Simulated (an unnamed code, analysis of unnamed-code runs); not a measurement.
# V_Br in LiBr (Fm-3m), charge +1, part 2 of 2

One charge state (+1) of a vacancy in LiBr (Fm-3m), run in a cell of 54 host atoms with 1 Br taken out.

unnamed code; plane-wave PAW DFT, PBE; relaxation and single points of a defect supercell at fixed charge in a uniform background.

So far: Starting point; Relaxing the atoms, PBE.

**3. Levels and charges at this geometry**

Level of this step: plane-wave PAW DFT, PBE; single point of a charged defect supercell on the structure relaxed with PBE (unnamed code).

The relaxed structure is kept and the sampling changed to a 2×2×2 shifted mesh. This run also reports how far each state near the gap is spread.

The sampling is now a 2×2×2 shifted mesh.

The input, qp1.point/input.yaml:

```yaml
crystal:
  checkpoint: "../qp1.relax_smeared.run"
  host: checkpoint
total_charge: 1
basis:
  ecutwfc: 420
  xc_grid: 2
hamiltonian:
  xc: pbe
kpoints:
  mp_grid: { grid: [2, 2, 2], shift: [0.5, 0.5, 0.5] }
scf:
  occupations: { method: fermi_dirac, width: 0.01 }
  max_iter: 60
output:
  forces: true
  eigenvalues: true
  charged_corrections:
    epsilon: 3.56
    static_epsilon: 12.63
    defect_position: [0.5, 0.5, 0.5]
  eigenstates: { localisation: true }
  populations: true
  band_densities: [{ bands: [v1, v1] }, { bands: [c1, c1] }]
  write_density: true
  write_potential: true
  volumetric_format: npy
checkpoint:
  read: "../qp1.relax_smeared.run"
  write: "../qp1.point.run"
  compress: false
  write_wavefunctions: false
  write_every: 100000
```

Started as:

```console
dft run input.yaml --threads 4 --pin off --max-ram 7536MiB --backend cpu --events-out ev --progress --plain --runs-dir out
```

Numbers of over 12 decimals in the logs are rounded to 6 here.

The program printed:

```text
[...]
crystal.checkpoint: the structure is that of <dir>, a `relax` run, at its step 5: its result, under pbe at a charge of 1 e; 53 atoms read, 0 with a starting moment; crystal.structure_sha256 for this input is
[...]
Crystal: 53 atoms, lattice volume = 1128.480 Å³
Basis set: ecut = 420 eV, 22123 PW (Γ), exchange–correlation on 160×160×160 points (8 copies of the dense FFT grid, shifted against one another)
Bands: 184, of which v1, the nominal top of the filled ones, is band 131 counted from 1 (130 counted from 0)
Symmetry: 1 space group operations
[...]
k-points: 4 of 8 (time reversal used)
[...]
SCF iter   6: F=-77974.671867 eV  HF=-77974.671867 eV  |F-HF|=9.75e-9  |Δ(HF+E_count)|=   1.56e-7  Δρ=1.02e-6  dr2=1.93e-8  ethr=3.82e-11  ⟨swp⟩=23.8  Hψ=6998  notcnv=0
SCF 1 converged in 6 iterations: F = -77974.671867 eV  dr2 = 1.93e-8
[...]
WARN: The input density's exchange-correlation potential varies sharply where the density is thin. Do not read a vacuum level from v_tot or v_xc, or from such a field of the output density. [...]
SCF converged after 6 iterations
Free energy (F): -77974.671867 eV
[...]
Internal energy: -77974.671867 eV  (E = F + TS)
E sigma→0 (E₀):  -77974.671867 eV
Fermi energy:    4.110045 eV
[...]
--- Forces (eV/Å), atoms counted from 1 ---
  atom   1  Li     0.00062256    -0.00054720    -0.00048688
  atom   2  Br    -0.00015079    -0.00162968     0.00004548
  [... 19 atoms left out ...]
  atom  22  Br    -0.00706416    -0.00106666    -0.00799227
  [... 5 atoms left out ...]
  atom  28  Li    -0.00125365     0.00186956     0.01623060
  atom  29  Br     0.00747500     0.00835963    -0.00099767
  [... 2 atoms left out ...]
  atom  32  Li    -0.00328965     0.01590999    -0.00076373
  [... 1 atom left out ...]
  atom  34  Li    -0.01517689     0.00148565    -0.00006852
  [... 8 atoms left out ...]
  atom  43  Br    -0.00657503     0.00072227     0.00838807
  atom  44  Li     0.01645239    -0.00032534     0.00030248
  atom  45  Br    -0.00037732     0.00672137     0.00678006
  atom  46  Li     0.00119412    -0.01622719     0.00094569
  [... 3 atoms left out ...]
  atom  50  Li    -0.00170972    -0.00119281    -0.01632105
  [... 3 atoms left out ...]
  max |Σ_I F_I| component: 1.28e-5 eV/Å
--- Charged-cell corrections in eV (Makov–Payne, q = +1.000 e, ε = 3.560 of the electrons, 12.630 with the ions) ---
[...]
E_corr1          = +0.561065  (monopole, q²α_M/2εL)
  F Makov-Payne    = n/a  (the rows are of the electrons' constant alone; dft place-levels tells what screens the charge)
[...]
--- Band table (eV) ---
[...]
[... further k-points left out ...]
--- Löwdin populations: 53 sites ---
  site symbol       q [e]
     0     Li      2.3788
     1     Br      7.5506
  [... 19 atoms left out ...]
    21     Br      7.5513
  [... 5 atoms left out ...]
    27     Li      2.3594
    28     Br      7.5513
  [... 2 atoms left out ...]
    31     Li      2.3594
  [... 1 atom left out ...]
    33     Li      2.3594
  [... 8 atoms left out ...]
    42     Br      7.5513
    43     Li      2.3594
    44     Br      7.5513
    45     Li      2.3594
  [... 3 atoms left out ...]
    49     Li      2.3594
  [... 3 atoms left out ...]
  spilling = 0.006417 (of n_electrons = 262.000000)
--- Band densities, each state counted as filled ---
  window                                       electrons  max residual (eV)  cut levels
  bands: [v1, v1]                               2.000000             2.9e-9           1
  bands: [c1, c1]                               2.000000             9.9e-5           0
```

Elapsed: 35 s, on 4 threads of Intel Xeon Platinum 8488C (Sapphire Rapids), shared host; peak memory 3.7 GiB.

Under PBE at a 2×2×2 shifted mesh the largest force component on this structure is 0.02 eV/Å.

States next to the filling edge at the first k-point, on the run's own zero (eigenstates.tsv). The participation number counts the atoms that a state is spread over, of 53; bands count from 0.

| spin | band | energy (eV) | occupation | participation | largest share on | share |
| --- | --- | --- | --- | --- | --- | --- |
| both | 125 | 1.617 | 2.00 | 18.7 | Br20 | 0.10 |
| both | 126 | 1.629 | 2.00 | 25.9 | Br24 | 0.06 |
| both | 127 | 1.651 | 2.00 | 25.0 | Br53 | 0.07 |
| both | 128 | 1.651 | 2.00 | 25.1 | Br2 | 0.07 |
| both | 129 | 1.747 | 2.00 | 28.5 | Br4 | 0.05 |
| both | 130 | 1.747 | 2.00 | 28.5 | Br20 | 0.05 |
| both | 131 | 6.454 | 0.00 | 21.6 | Li34 | 0.08 |
| both | 132 | 7.309 | 0.00 | 47.6 | Li28 | 0.03 |
| both | 133 | 7.573 | 0.00 | 48.5 | Li42 | 0.03 |
| both | 134 | 7.734 | 0.00 | 46.0 | Br2 | 0.03 |
| both | 135 | 7.891 | 0.00 | 49.4 | Li1 | 0.03 |

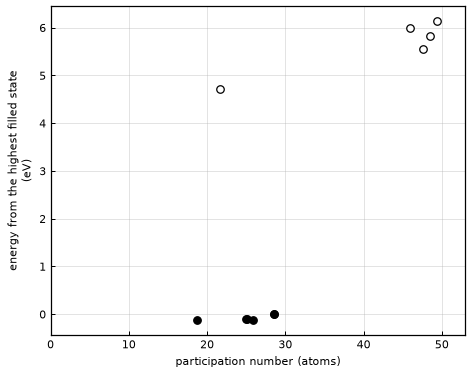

States next to the filling edge at the first k-point: energy against spread. Filled marks are occupied, open marks empty.

Under PBE at the first k-point of a 2×2×2 shifted mesh, the highest filled state is spread over 29 of 53 atoms, and the lowest empty one, 4.71 eV above it, is spread over 22 of 53 atoms.

Valence electrons by atom (Löwdin), nearest atoms first, with the excess over far atoms of the same element, which can also hold differences between inequivalent host sites (the log counts sites from 0):

| atom | distance from the centre (Å) | electrons | excess |
| --- | --- | --- | --- |
| Li46 | 3.06 | 2.359 | -0.012 |
| Li44 | 3.06 | 2.359 | -0.012 |
| Li50 | 3.06 | 2.359 | -0.012 |
| Li28 | 3.06 | 2.359 | -0.012 |
| Li34 | 3.07 | 2.359 | -0.012 |
| Li32 | 3.07 | 2.359 | -0.012 |
| Br43 | 3.81 | 7.551 | 0.000 |
| Br45 | 3.82 | 7.551 | 0.000 |

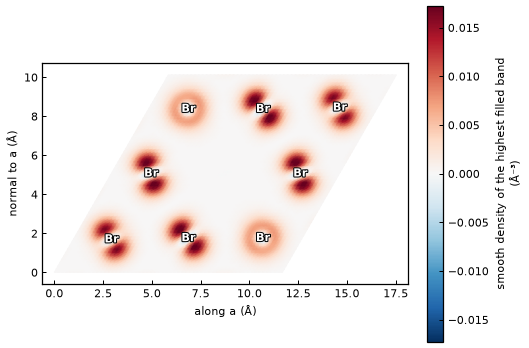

Smooth density of the highest filled band in the ac plane at fractional y = 0.500, through the centre, with atoms of Br within 0.45 Å of it.

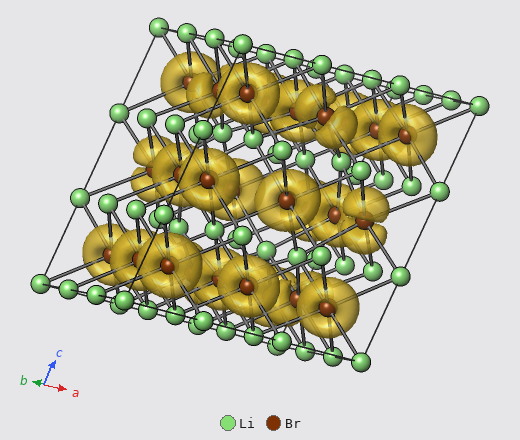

Surface of smooth density of the highest filled band = 0.0072 Å⁻³, which holds about 50 % of the integral of its size. Bonds to atoms that aren't drawn are left out.

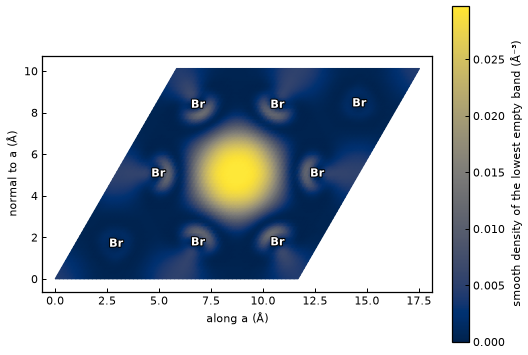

Smooth density of the lowest empty band in the ac plane at fractional y = 0.500, through the centre, with atoms of Br within 0.45 Å of it.

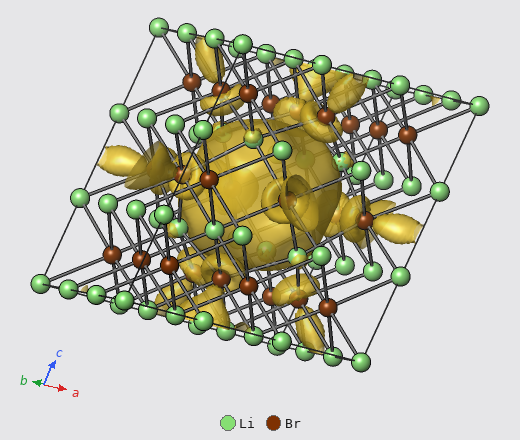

Surface of smooth density of the lowest empty band = 0.0041 Å⁻³, which holds about 70 % of the integral of its size. Bonds to atoms that aren't drawn are left out.

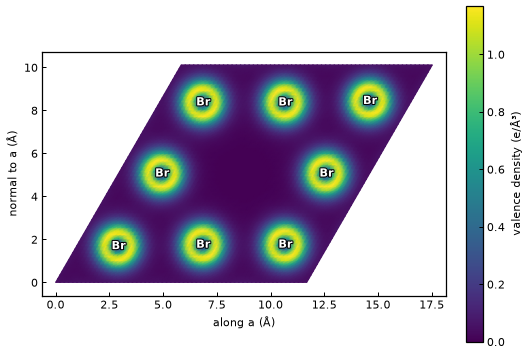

Valence density in the ac plane at fractional y = 0.500, through the centre, with atoms of Br within 0.45 Å of it. It is the smooth field of the valence electrons, not physical close to the nuclei.

From the caveats of place-levels on the PBE run of this state at a 2×2×2 shifted mesh, each cut to its opening words:

- charge +1: its alignment with the host at atomic sites is doubtful: the cell is too small to show whether the defect's potential has decayed: take a larger one

**4. Summary of results**

| Item | Value |
| --- | --- |
| charge | +1 |
| total moment | none, the run has no spin polarisation |
| energy gained in the first finished relaxation of this state as set up | 0.92 eV, from the randomly displaced start |
| largest displacement from the ideal sites | 0.31 Å |
| atoms nearest to the centre | Li 3.06, Li 3.06, Li 3.06, Li 3.06, Li 3.07, Li 3.07 Å |
| correction by place-levels, image charge and alignment (PBE) | -0.08 eV |
| highest filled state at the first k-point | spread over 29 of 53 atoms |
| lowest empty state at the first k-point | 4.71 eV above it, spread over 22 of 53 atoms |

At charge +1 the cell relaxes by 0.92 eV from its start (a figure that depends in part on that start) in its first finished relaxation; after the last one (PBE) atoms stand up to 0.31 Å from the ideal sites; at the first k-point the highest filled state is spread over 29 of 53 atoms and the lowest empty one lies 4.71 eV above it. place-levels (PBE) holds charge +1 at 0 μB, and puts (+1/0) at 3.99 eV above the valence top, with a gap of 4.91 eV. The energy fell by 0.922 eV from the randomly displaced start; against the sites as typed, Li44 ends farthest off, by 0.31 Å, once the mean shift is taken out. Against a neutral run at the same places, place-levels reads the difference in charge as narrow (0.60 Å where it is widest against the cell, wide from 1.65 Å); the carrier so read can be that of either run. Keep in mind: PBE makes the gap too small and tends to spread out bound carriers.

[Logs are printed without paths, hosts, clocks, repeated set-up lines and the standing remarks that a program may print on its own settings, such as how far it seeks lower states.]

[Hosts, paths, dates, database ids (printed as entryN), source tags and the programs' standing remarks are cut or masked in the printed files.]

[A defect's name tells the site on which it was built; relaxed atoms can leave that site.]

[For some hosts the program warned that the k-mesh of the response run may be too coarse for force constants and the static dielectric constant; such warnings are not shown here.]
